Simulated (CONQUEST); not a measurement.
# Band-structure run, with input and output: ZrBr

- system: ZrBr (P1, 8 atoms in the cell)
- method: Kohn-Sham DFT of a periodic cell, PBEint, PseudoDojo NC PBEsol, no spin polarisation (CONQUEST 1.3)

The structure derives from a Materials Project entry. It belongs to a series of runs on one base structure; here: atoms moved at random by about 0.05 A.

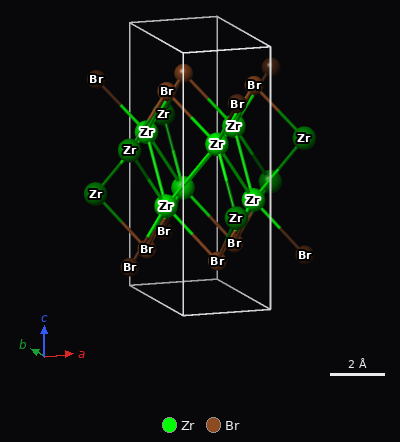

Figure 1. The structure as given in the input (ball-and-stick view of the cell of the calculation, seen slightly off an axis; neighbours outside the cell are drawn fainter).

The input:
```
IO.Title ZrBr
IO.Coordinates coords.dat
IO.FractionalAtomicCoords F
IO.Iprint 2
IO.Iprint_init 1
General.NumberOfSpecies 2
General.PseudopotentialType hamann
General.FunctionalType -60062
General.DifferentFunctional T
AtomMove.TypeOfRun static
AtomMove.FullStress T
Grid.GridCutoff 80
DM.SolutionMethod diagon
Diag.MPMesh F
Diag.kT 0.00367493
minE.SCTolerance 1e-6
SC.MaxIters 100
minE.SelfConsistent F
General.LoadRho T
Diag.KspaceLines T
Diag.NumKptLines 12
Diag.NumKpts 6
IO.writeDOS T
%block ChemicalSpeciesLabel
1 91.220 Zr
2 79.900 Br
%endblock
%block Diag.KpointLines
0.000000 0.000000 0.000000
0.500000 0.000000 0.000000
0.500000 0.000000 0.000000
0.500000 0.500000 0.000000
0.500000 0.500000 0.000000
0.000000 0.500000 0.000000
0.000000 0.500000 0.000000
0.000000 0.000000 0.000000
0.000000 0.000000 0.000000
0.000000 0.000000 0.500000
0.000000 0.000000 0.500000
0.500000 0.000000 0.500000
0.500000 0.000000 0.500000
0.500000 0.500000 0.500000
0.500000 0.500000 0.500000
0.000000 0.500000 0.500000
0.000000 0.500000 0.500000
0.000000 0.000000 0.500000
0.000000 0.500000 0.000000
0.000000 0.500000 0.500000
0.500000 0.000000 0.500000
0.500000 0.000000 0.000000
0.500000 0.500000 0.000000
0.500000 0.500000 0.500000
%endblock
```

Launched with:
```bash
Conquest (self-consistent run, then this one in the same folder)
```

Output:
```
Simulation cell dimensions:     6.5278 a0 x    11.3066 a0 x    18.8762 a0

      Atomic coordinates (a0)
         Atom         X         Y         Z  Species
            1    3.2025    1.9070   11.7265        1
            2    6.4664    7.5603   11.7265        1
            3    0.0709    3.8080    7.1393        1
            4    3.3348    9.4613    7.1393        1
            5    3.2080    1.8568    3.3425        2
            6    6.4719    7.5101    3.3425        2
            7    0.0953    3.7419   15.3827        2
            8    3.3593    9.3952   15.3827        2
    Using
        This calculation includes non-local pseudopotentials,
         with a maximum core radius of      8.21534024

    Job title: ZrBr
    Job to be run: static calculation

    Ground state search:
      Support functions represented with PAO basis
      1:1 PAO to SF mapping
      Non-spin-polarised electrons
      Solving for the K matrix using diagonalisation
      Using Fermi-Dirac smearing

    Integration grid size:     32 x   48 x   80

    Integration grid spacing:  0.204 a0 x 0.236 a0 x 0.236 a0

    Number of species:  2
    --------------------------------------------------------
    |   #  mass (au)  Charge (e)  SF Rad (a0)  NSF  Label  |
    --------------------------------------------------------
    |   1     91.220      12.000        8.494   13  Zr     |
    |   2     79.900       7.000        6.135    9  Br     |
    --------------------------------------------------------

    LibXC version:  6. 2. 2
    Using the GGA functional PBE for hybrid interfaces
    Using the GGA functional PBE for hybrid interfaces

           radial cut-off to be used is taken to be max PAO cut-off radius for this species:    8.215340

           greatest ang. mom. for making density from PAOs:  2

           radial cut-off to be used is taken to be max PAO cut-off radius for this species:    5.896272

           greatest ang. mom. for making density from PAOs:  2
    Minimum blocs/proc is     1920. Maximum blocs/proc is     1920
    set_atom_dens: In set_atomic_density, electrons :      76.000000000000
 matrix_size & matrix_size_padH =           88          88

    Screened ion int: energy:    -191.553728401855 Ha

          Harris-Foulkes Energy            :      -265.382743386945037 Ha
          GroundState Energy (E-(1/2)TS)   :      -265.384629807959698 Ha
          Free Energy (E-TS)               :      -265.386516228974358 Ha
          DFT Total Energy                 :      -265.378699275512247 Ha
          Total number of electrons        :        76.000139431328833
      | Number of electrons      =        76.000139
      |* band energy as 2Tr[K.H] =       -61.447111115668086 Ha
      |  screened ion-ion energy =      -191.553728401854812 Ha
      |  Ha correction           =         0.262758731680032 Ha
      |  XC correction           =       -12.644662601102185 Ha
      | GS Energy as E-(1/2)TS   =      -265.384629807959698 Ha
      | Free Energy as E-TS      =      -265.386516228974358 Ha
      |* Harris-Foulkes energy   =      -265.382743386945037 Ha
      |* DFT total energy        =      -265.378699275512247 Ha
      |  estimated accuracy      =        -0.004044111432790 Ha
    get_E_and_F: Change in energy during last step of electronic optimisation:  0.00000E+00

    BIBLIOGRAPHY: Please consider citing the following references in the conquest.bib file

    CONQUEST:         Bowler2002pt, Miyazaki2004, Nakata2020
    Basis:            Bowler2019
    DM:               Bowler:2006xr
    Pseudopotentials: Hamann2013, Bowler2019
    XC references from LibXC:

    Warnings written to file Conquest_warnings; please check
```

File coords.dat:
```
    6.5278456495     0.0000000000     0.0000000000
    0.0000000000    11.3065603294     0.0000000000
    0.0000000000     0.0000000000    18.8762169349
8
  3.2024501023   1.9070096914  11.7265288751 1 T T T
  6.4663729270   7.5602898561  11.7265288751 1 T T T
  0.0708793481   3.8080155992   7.1393438929 1 T T T
  3.3348021728   9.4612957639   7.1393438929 1 T T T
  3.2079955071   1.8567916037   3.3425438662 2 T T T
  6.4719183319   7.5100717684   3.3425438662 2 T T T
  0.0953326579   3.7418948344  15.3826822094 2 T T T
  3.3592554826   9.3951749991  15.3826822094 2 T T T
```

Summary:

| quantity | value |
| --- | --- |
| outcome | converged |
| space group (tolerance 0.01 Å) | P1 (1) |
| electrons treated | 76 |
| Fermi energy of the self-consistent step | −4.827 eV |
| gap on the band path | 0.00 eV |
| hardware | 1 thread of Intel Xeon (Sapphire Rapids), 16 GiB of memory available, shared host |
| wall time | 6.5 s |
| peak memory | 0.37 GiB |

Notes:

Further notes kept with the run: read_and_write: Functional in input file differs to pseudopotential but proceeding: -60062 -116133. Points of doubt noted for this run: potential of other functional; small atomic basis.
